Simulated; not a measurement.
# Migration path: V_Mg in Mg₂TiO₄

A Mg vacancy in Mg₂TiO₄ (Imma), in a supercell of 56 atoms with charge −2. A path for a Mg atom between two relaxed sites was found by the nudged elastic band method with five images, the highest of which climbs to the saddle (PBEsol). Points are images; the line only guides the eye.

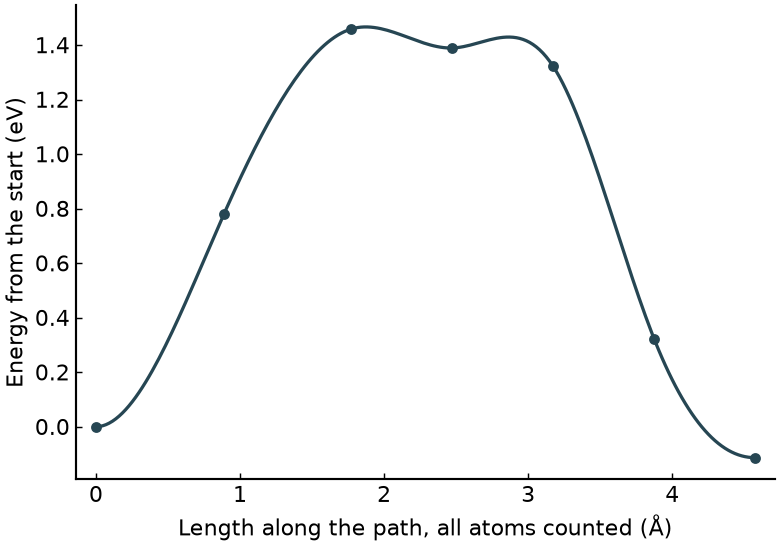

The barrier is 1.46 eV forwards and 1.57 eV back; the end lies 0.11 eV below the start. At the highest image the moving Mg atom is 1.83 Å from its nearest neighbour, an O atom, against 1.94 Å at the start. With an assumed attempt frequency of 10¹³ per second, that means about 0.020 hops per second at 500 K. Charged cells stand in a uniform background. The host's structure is taken as given; whether Mg₂TiO₄ has it at room conditions isn't tested.

Values given without a source come from calculations.

The run (nudged elastic band, PBEsol, Mg15Ti8O32, 55 atoms, charge -2, k-mesh 1×1×1, cutoff 420 eV) took 20 min on 4 threads of Arm Neoverse V1, shared host.
